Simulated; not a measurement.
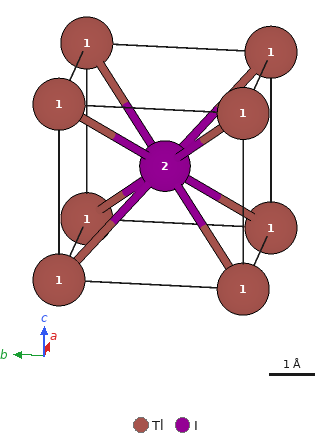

Figure 1. The structure as given in the input (ball-and-stick view of the cell of the calculation, seen at an oblique angle; atoms are numbered from 1 in the order of the input). Near neighbours in the crystal (not all of them lie inside the picture): Tl has 8 I at 3.64 Å; I has 8 Tl at 3.64 Å.

**Single-point calculation, with input and output: TlI**

- system: TlI (Pm-3m, 2 atoms in the cell)
- method: DFT PBE, scalar-relativistic, plane waves, PAW, no spin polarisation

The structure derives from an entry of the Crystallography Open Database. It belongs to a series of runs on one base structure; here: input drawn at random. Figures and captions count atoms from 1; the log counts them from 0 in places.

**The input**
```yaml
crystal:
  lattice:
    - [4.198, 0.0, 0.0]
    - [0.0, 4.198, 0.0]
    - [0.0, 0.0, 4.198]
  atoms:
    - { symbol: Tl, position: [0.0, 0.0, 0.0] }
    - { symbol: I, position: [0.5, 0.5, 0.5] }
basis:
  ecutwfc: 420
kpoints:
  mp_grid: { grid: [4, 4, 4] }
  band_path: { path: [VBM, CBM], npoints: 5 }
hamiltonian:
  xc: pbe
scf:
  occupations: { method: gaussian, width: 0.1 }
output:
  forces: true
  stress: true
  eigenvalues: true
```

Machine: 1 thread of an x86-64 CPU, shared host.

Launch command:
```bash
dft run input.yaml --threads 1 --pin off --max-ram 1331MiB --backend cpu --events-out ev --progress --plain --runs-dir out
```

**The program's output**
```
Engine: dft, x86_64-unknown-linux-gnu
Pseudopotentials: kind: paw
Pseudopotential: Tl, paw, valence charge 13, recommended cutoff 420 eV (normal), Tl.paw
Pseudopotential: I, paw, valence charge 17, recommended cutoff 420 eV (normal), I.paw
Functional definition: PBE
  parameter kappa = 0.804
  parameter beta = 0.06672455060314922
  exchange = pbe_x(kappa = kappa, mu = beta*pi^2/3)
  correlation = pbe_c(beta = beta)
Crystal: 2 atoms, lattice volume = 73.982 Å³
Basis set: ecut = 420 eV, 1419 PW (Γ), exchange–correlation on 60×60×60 points (8 copies of the dense FFT grid, shifted against one another)
Bands: 19, of which v1, the nominal top of the filled ones, is band 15 counted from 1 (14 counted from 0)
Symmetry: 48 space group operations
Space group: Pm-3m (ITA 221), of the structure as read, at distance tolerance 4.2e-5 Å
k-points: 10 of 64
Non-local potential: Tl, projectors of the file, l = 0: 2, l = 1: 2, l = 2: 2, l = 3: 1
Non-local potential: I, projectors of the file, l = 0: 2, l = 1: 2, l = 2: 2, l = 3: 2
PAW form: soft (Blöchl's): semilocal exchange-correlation on the pseudo side does not see the compensation charge
PAW one-centre angular grid: Tl, 590 points (default); XC on 64 Gauss nodes
PAW one-centre angular grid: I, 590 points (default); XC on 64 Gauss nodes
Initial density: superposition of atomic densities (neutral atoms: chi_scale 0, normalization atom), corrected by the library's trained network
Initial wavefunctions: pseudopotential atomic-orbital guess
Functional: x = pbe(κ = 0.804, μ = 0.2195149727645171), c = pbe(β = 0.06672455060314922)
SCF iter   1: F=—  HF=-18958.286772 eV  |F-HF|=—  |Δ(HF+E_count)|=         —  Δρ=5.10e-4  dr2=1.90e-4  ethr=1.77e-3  ⟨swp⟩=6.5  Hψ=991  notcnv=0
preconditioner: auto → Resta (q_TF=auto, 2.347 Å⁻¹)  ε∞=3.5  [insulator: Δε(μ)=1.681 eV  Ē_g=12.266 eV  σ=0.100 eV  W_gap=1.00  n_scr=18 (ndim 8)  ℏωp=19.3 eV  f_vac=0.000  D(μ)=0.00/eV (n_scr^D=0)  ε∞_Penn≈3.5]
SCF iter   2: F=—  HF=-18958.285460 eV  |F-HF|=—  |Δ(HF+E_count)|=   1.31e-3  Δρ=3.03e-4  dr2=5.20e-5  ethr=6.32e-7  ⟨swp⟩=3.1  Hψ=498  notcnv=0
SCF iter   3: F=—  HF=-18958.285494 eV  |F-HF|=—  |Δ(HF+E_count)|=   3.42e-5  Δρ=1.82e-4  dr2=1.68e-5  ethr=1.73e-7  ⟨swp⟩=2.0  Hψ=340  notcnv=0
SCF iter   4: F=—  HF=-18958.285534 eV  |F-HF|=—  |Δ(HF+E_count)|=   4.00e-5  Δρ=5.13e-5  dr2=1.99e-6  ethr=5.61e-8  ⟨swp⟩=2.0  Hψ=340  notcnv=0
SCF iter   5: F=—  HF=-18958.285534 eV  |F-HF|=—  |Δ(HF+E_count)|=   1.54e-8  Δρ=2.44e-5  dr2=3.65e-7  ethr=6.63e-9  ⟨swp⟩=2.0  Hψ=338  notcnv=0
SCF iter   6: F=-18958.285534 eV  HF=-18958.285534 eV  |F-HF|=6.36e-9  |Δ(HF+E_count)|=   2.14e-7  Δρ=3.41e-6  dr2=6.72e-9  ethr=3.33e-10  ⟨swp⟩=6.5  Hψ=876  notcnv=0
SCF 1 converged in 6 iterations: F = -18958.285534 eV  dr2 = 6.72e-9
  greatest PAW one-centre occupation: 0.999 electrons in one spin orbital (limit 2), on the I atom at site 1 (counted from 0), in its partial waves of l = 2
```

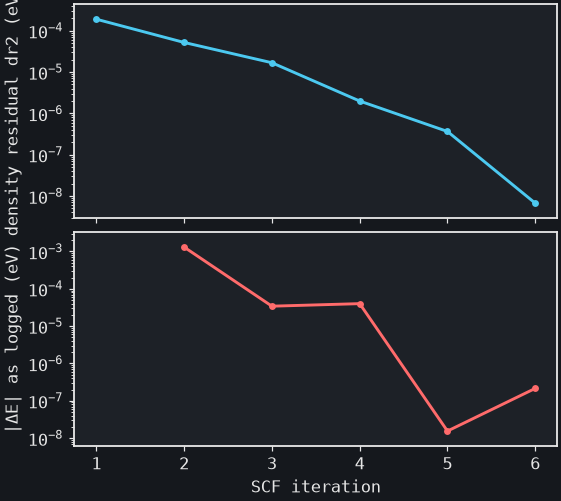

Figure 2. Convergence of the self-consistent field: density residual dr2 and size of the energy change against the SCF iteration. The residual falls at every step.

```
NSCF: frozen V_eff on 20 k-points
NSCF: frozen V_eff on 20 k-points
NSCF: frozen V_eff on 20 k-points
NSCF: frozen V_eff on 20 k-points
NSCF: frozen V_eff on 1 k-points
NSCF: frozen V_eff on 17 k-points
NSCF: frozen V_eff on 12 k-points
NSCF: frozen V_eff on 8 k-points
NSCF: frozen V_eff on 20 k-points
NSCF: frozen V_eff on 5 k-points
NSCF: frozen V_eff on 17 k-points
NSCF: frozen V_eff on 1 k-points
NSCF: frozen V_eff on 9 k-points
NSCF: frozen V_eff on 6 k-points
SCF converged after 6 iterations
Free energy (F): -18958.285534 eV
Harris-Foulkes:  -18958.285534 eV  (|F-HF|=6.36e-9)
Internal energy: -18958.285534 eV  (E = F + TS)
E sigma→0 (E₀):  -18958.285534 eV
Fermi energy:    7.012332 eV
--- Per-component energies (eV) ---
  E_band       = -391.779067
  E_kinetic    = 520.374704
  E_local      = -2880.791435  (includes V_loc(G=0)·N_el)
  E_nonlocal   = 227.006455
  E_hartree    = 1349.118969
  E_xc         = -359.229755
  E_vxc        = -270.879570  (∫ρ·V_xc dr)
  E_paw        = -14978.161351  (= ΣΔE_a)
  E_vpaw       = -685.721822  (= ΣTr[D̂ρ^β])
  E_aug_tail   = 0.000029  (compensation charges beyond the density's cutoff)
  E_ewald      = -2836.603149
  E_smearing   = -0.000000  (= −TS)
  E_closure    = -0.000000  (closes the sum)
  Σ components = -18958.285534   (vs F -18958.285534, Δ=0.00e0)
--- Forces (eV/Å), atoms counted from 1 ---
  atom   1  Tl    -0.00000000     0.00000000     0.00000000
  atom   2  I      0.00000000     0.00000000    -0.00000000
  max |Σ_I F_I| component: 4.08e-30 eV/Å
--- Stress (GPa, compression-positive) ---
        1.366059       0.000000       0.000000
       -0.000000       1.366059       0.000000
        0.000000       0.000000       1.366059
  P = ⅓ Tr σ = 1.3661 GPa (13.661 kbar)
--- Band table (eV; the first three rows and the last of 10) ---
  k-point 0: bands = ["-37.4453", "-37.4453", "-37.4453", "-37.4451", "-37.4451", "-5.5302", "-4.0816", "-4.0816", "-3.9742", "-3.9742", "-3.9742", "1.7620", "5.2478", "5.2478", "5.2478", "12.0204", "12.0204", "12.7114", "12.7114"]
  k-point 1: bands = ["-37.4453", "-37.4453", "-37.4453", "-37.4451", "-37.4448", "-5.3621", "-4.0785", "-4.0392", "-3.9938", "-3.9938", "-3.9726", "1.1981", "5.4733", "5.5264", "5.5264", "10.0222", "11.8056", "11.8056", "12.3714"]
  k-point 2: bands = ["-37.4454", "-37.4454", "-37.4453", "-37.4451", "-37.4445", "-5.1725", "-4.0754", "-4.0132", "-4.0132", "-3.9983", "-3.9711", "0.6366", "5.8596", "5.8596", "6.1707", "8.1356", "10.9449", "10.9449", "12.9539"]
  k-point 9: bands = ["-37.4455", "-37.4455", "-37.4455", "-37.4441", "-37.4441", "-4.7302", "-4.0601", "-4.0601", "-4.0601", "-3.9355", "-3.9355", "2.8026", "4.4612", "4.4612", "4.4612", "7.8540", "7.8540", "7.8540", "18.9627"]
```

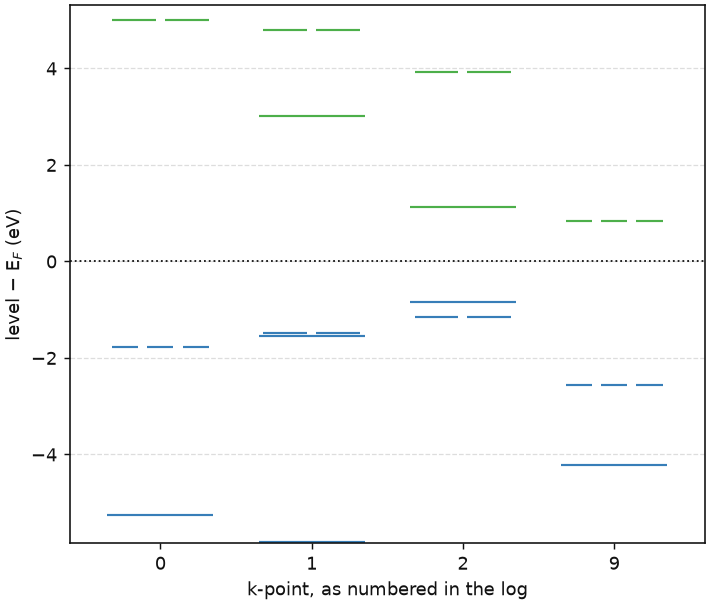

Figure 3. Kohn–Sham levels near the Fermi level (dotted) at the few k-points that the log prints; levels within 0.02 eV of each other stand side by side. Among these points the highest filled and lowest empty levels are 1.68 eV apart, which is the gap on the mesh.

**Key numbers**

| quantity | value |
| --- | --- |
| outcome | converged |
| space group (tolerance 0.01 Å) | Pm-3m (221) |
| electrons treated | 30 |
| free energy | −18958.2855 eV |
| Fermi energy | 7.012 eV |
| gap on the k-point mesh | 1.68 eV |
| gap on the band path | 1.60 eV |
| pressure | 1.37 GPa |
| largest force (length of the vector) | under 0.001 eV/Å |
| wall time | 10 s |
| peak memory | 0.32 GiB |

**Remarks**

Spin–orbit coupling is left out, which matters for Tl.
